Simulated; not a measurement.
# Preparing SiC (F-43m) as a host crystal, part 2 of 2

Aim: the runs on the perfect crystal SiC (F-43m) that a defect calculation needs first.

Plane-wave PAW DFT, PBEsol; relaxation of the host's cell and atoms; PAW set soft_1 (the session's first sound run).

So far. Step 3 (Dielectric tensors of the host): The electronic dielectric tensor is isotropic, 7.06. The static dielectric tensor is isotropic, 10.44.

## 5. Defect free supercell at the zone centre

Level of this step: plane-wave PAW DFT, PBEsol; single point of the defect-free host, a test of the k-point sampling; PAW set soft_1.

System of this step: SiC (F-43m). The cell holds 128 atoms: 64 Si and 64 C. Its edges and angles: a = 12.323 Å, b = 12.323 Å, c = 12.323 Å, α = 60.0°, β = 60.0°, γ = 60.0°.

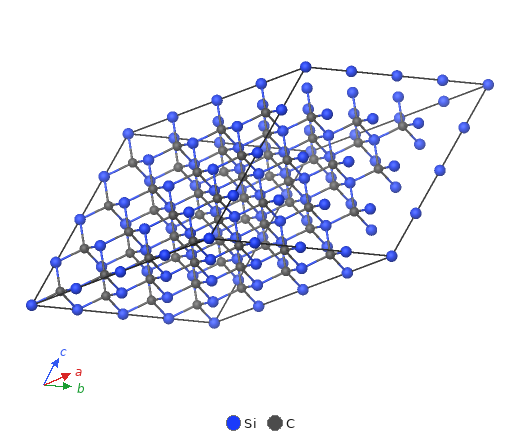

The cell of this step (silicon blue, carbon dark grey). Bonds to atoms that aren't drawn are left out. Some periodic images of atoms are drawn too.

File pristine.sampling_gamma/input.yaml:

```yaml
crystal:
  lattice:
    - [0.0, 8.7138220132, 8.7138220132]
    - [8.7138220132, 0.0, 8.7138220132]
    - [8.7138220132, 8.7138220132, 0.0]
  atoms:
    - { symbol: Si, position: [0.0, 0.0, 0.0] }
    - { symbol: C, position: [0.0625, 0.0625, 0.0625] }
    - { symbol: Si, position: [0.0, 0.0, 0.25] }
    - { symbol: C, position: [0.0625, 0.0625, 0.3125] }
    - { symbol: Si, position: [0.0, 0.0, 0.5] }
    - { symbol: C, position: [0.0625, 0.0625, 0.5625] }
    - { symbol: Si, position: [0.0, 0.0, 0.75] }
    - { symbol: C, position: [0.0625, 0.0625, 0.8125] }
    - { symbol: Si, position: [0.0, 0.25, 0.0] }
    - { symbol: C, position: [0.0625, 0.3125, 0.0625] }
    - { symbol: Si, position: [0.0, 0.25, 0.25] }
    - { symbol: C, position: [0.0625, 0.3125, 0.3125] }
    - { symbol: Si, position: [0.0, 0.25, 0.5] }
    - { symbol: C, position: [0.0625, 0.3125, 0.5625] }
    - { symbol: Si, position: [0.0, 0.25, 0.75] }
    - { symbol: C, position: [0.0625, 0.3125, 0.8125] }
    - { symbol: Si, position: [0.0, 0.5, 0.0] }
    - { symbol: C, position: [0.0625, 0.5625, 0.0625] }
    - { symbol: Si, position: [0.0, 0.5, 0.25] }
    - { symbol: C, position: [0.0625, 0.5625, 0.3125] }
    - { symbol: Si, position: [0.0, 0.5, 0.5] }
    - { symbol: C, position: [0.0625, 0.5625, 0.5625] }
    - { symbol: Si, position: [0.0, 0.5, 0.75] }
    - { symbol: C, position: [0.0625, 0.5625, 0.8125] }
    - { symbol: Si, position: [0.0, 0.75, 0.0] }
    - { symbol: C, position: [0.0625, 0.8125, 0.0625] }
    - { symbol: Si, position: [0.0, 0.75, 0.25] }
    - { symbol: C, position: [0.0625, 0.8125, 0.3125] }
    - { symbol: Si, position: [0.0, 0.75, 0.5] }
    - { symbol: C, position: [0.0625, 0.8125, 0.5625] }
[... 92 atom lines left out ...]
    - { symbol: Si, position: [0.75, 0.75, 0.25] }
    - { symbol: C, position: [0.8125, 0.8125, 0.3125] }
    - { symbol: Si, position: [0.75, 0.75, 0.5] }
    - { symbol: C, position: [0.8125, 0.8125, 0.5625] }
    - { symbol: Si, position: [0.75, 0.75, 0.75] }
    - { symbol: C, position: [0.8125, 0.8125, 0.8125] }
basis:
  ecutwfc: 420
  xc_grid: 2
hamiltonian:
  xc: pbesol
  pseudopotentials: { kind: paw, paw: { folder: soft_1 }, xc_functional: pbe }
kpoints:
  mp_grid: { grid: [1, 1, 1] }
scf:
  occupations: { method: fermi_dirac, width: 0.01 }
  max_iter: 100
  lower_state_search: "off"
checkpoint:
  write: "../pristine.sampling_gamma.run"
  compress: false
  write_wavefunctions: false
  write_every: 100000
```

The run is started by

```
> dft run input.yaml --threads 32 --pin off --max-ram 84787MiB --backend cuda --events-out ev --progress --plain --runs-dir out --max-vram 78GiB
```

Numbers of over 12 decimals in the logs are rounded to 6 here.

What it wrote:

```text
[...]
GPU FFT provider: cuFFT
GPU libraries: cuBLAS 13.8.1, cuFFT 12.4.0, cuSOLVER 12.3.2
[...]
Crystal: 128 atoms, lattice volume = 1323.293 Å³
Basis set: ecut = 420 eV, 25893 PW (Γ), exchange–correlation on 180×180×180 points (8 copies of the dense FFT grid, shifted against one another)
Bands: 384, of which v1, the nominal top of the filled ones, is band 256 counted from 1 (255 counted from 0)
Symmetry: 1536 space group operations
[...]
k-points: 1
[...]
GPU buffer pool allocated for 729000 grid points (all kernels)
[...]
SCF iter   1: F=—  HF=-55684.967934 eV  |Δ(HF+E_count)|=         —  Δρ=1.35e-1  dr2=2.97e2  Hψ=1657
[...]
SCF iter   5: F=—  HF=-55589.017406 eV  |Δ(HF+E_count)|=   9.71e-3  Δρ=2.69e-4  dr2=8.43e-4  Hψ=520
automatic band count: iteration 5 solves 297 bands in place of 384: the levels show a gap, and the empty bands left out lie too high to hold charge; the band table lists the bands solved (type scf.n_extra_bands for more)
SCF iter   6: F=—  HF=-55589.017120 eV  |Δ(HF+E_count)|=   2.87e-4  Δρ=3.70e-5  dr2=1.29e-5  Hψ=513
[...]
SCF iter   8: F=-55589.017339 eV  HF=-55589.017339 eV  |Δ(HF+E_count)|=   2.18e-8  Δρ=1.56e-7  dr2=1.58e-10  Hψ=817
SCF 1 converged in 8 iterations: F = -55589.017339 eV  dr2 = 1.58e-10
[...]
SCF converged after 8 iterations
Free energy (F): -55589.017339 eV
[...]
Internal energy: -55589.017339 eV  (E = F + TS)
E sigma→0 (E₀):  -55589.017339 eV
Fermi energy:    10.084898 eV
[...]
```

It took 1.6 s on 1 × NVIDIA GB200 with 32 threads of Arm Neoverse V2, shared host; peak memory 1 GiB; 3.2 s of CPU time.

## 6. Defect free supercell at the quarter point

The supercell is run at one point off the zone centre, to see how far that sampling misses the dense mesh.

pristine.sampling_quarter/input.yaml, as its differences from pristine.sampling_gamma/input.yaml of step 5:

```diff
@@ -50,3 +50,3 @@
 kpoints:
-  mp_grid: { grid: [1, 1, 1] }
+  mp_grid: { grid: [1, 1, 1], shift: [0.25, 0.25, 0.25] }
 scf:
@@ -56,3 +56,3 @@
 checkpoint:
-  write: "../pristine.sampling_gamma.run"
+  write: "../pristine.sampling_quarter.run"
   compress: false
```

What it wrote:

```text
[...]
GPU FFT provider: cuFFT
GPU libraries: cuBLAS 13.8.1, cuFFT 12.4.0, cuSOLVER 12.3.2
[...]
Crystal: 128 atoms, lattice volume = 1323.293 Å³
Basis set: ecut = 420 eV, 25893 PW (Γ), exchange–correlation on 180×180×180 points (8 copies of the dense FFT grid, shifted against one another)
Bands: 384, of which v1, the nominal top of the filled ones, is band 256 counted from 1 (255 counted from 0)
Symmetry: 384 space group operations
k-points: 1
[...]
GPU buffer pool allocated for 729000 grid points (all kernels)
[...]
SCF iter   1: F=—  HF=-55686.978320 eV  |Δ(HF+E_count)|=         —  Δρ=1.34e-1  dr2=2.93e2  Hψ=1765
[...]
SCF iter   8: F=-55593.288002 eV  HF=-55593.288002 eV  |Δ(HF+E_count)|=   5.01e-8  Δρ=1.47e-7  dr2=2.43e-10  Hψ=765
SCF 1 converged in 8 iterations: F = -55593.288002 eV  dr2 = 2.43e-10
[...]
SCF converged after 8 iterations
Free energy (F): -55593.288002 eV
[...]
Internal energy: -55593.288002 eV  (E = F + TS)
E sigma→0 (E₀):  -55593.288002 eV
Fermi energy:    10.183471 eV
[...]
```

Wall time 1.2 s (1 × NVIDIA GB200 with 32 threads); peak memory 1.3 GiB.

## 7. Outcome

```json
{
  "primitive cell vectors, lengths": "3.081, 3.081, 3.081 Å",
  "electronic dielectric constant": "7.06",
  "static dielectric constant": "10.44",
  "gap on the k-mesh of the response run (PBEsol)": "1.39 eV",
  "energy an atom at the zone centre alone less that on the dense mesh": "0.065 eV",
  "energy an atom at one point at (¼, ¼, ¼) less that on the dense mesh": "0.032 eV"
}
```

**Reading.** The k-mesh can miss the band edges, so this gap is an upper bound at this level. All at zero temperature.

Comparison with the measured values:

```
                         quantity  measured           PBEsol
           lattice constant a (Å)     4.357   4.357 (-0.0 %)
band gap (gap on the k-mesh) (eV)       2.4  1.34 (-1.06 eV)
```

Measured values from arxiv:1210.3244 (2012) and pmc:7200658 (2020).

**Verdict.** The lattice constant a matches within 0.05 %: good agreement. The band gap is off by -1.06 eV. Local and semilocal functionals usually give gaps below the measured ones. The computed gap is read on a k-mesh, which can miss the band edges. Zero-point and thermal motion shift the measured gap. The grades are ours: good and fair within 0.7 and 1.5 % for the lattice constant a. For lattice constants the calculation has a static lattice, without zero-point motion or thermal expansion.

[Logs are printed without paths, hosts, clocks, repeated set-up lines and the standing remarks that a program may print on its own settings, such as how far it seeks lower states.]

[Hosts, paths, dates, database ids (printed as entryN), source tags and the programs' standing remarks are cut or masked in the printed files.]

[Runs of the host that timed out are not shown.]

[For some hosts the program warned that the k-mesh of the response run may be too coarse for force constants and the static dielectric constant; such warnings are not always shown.]

[The program warned that the k-mesh of a response run behind this text may be too coarse: force constants, and the static dielectric constant and all else formed from them, are not shown converged.]
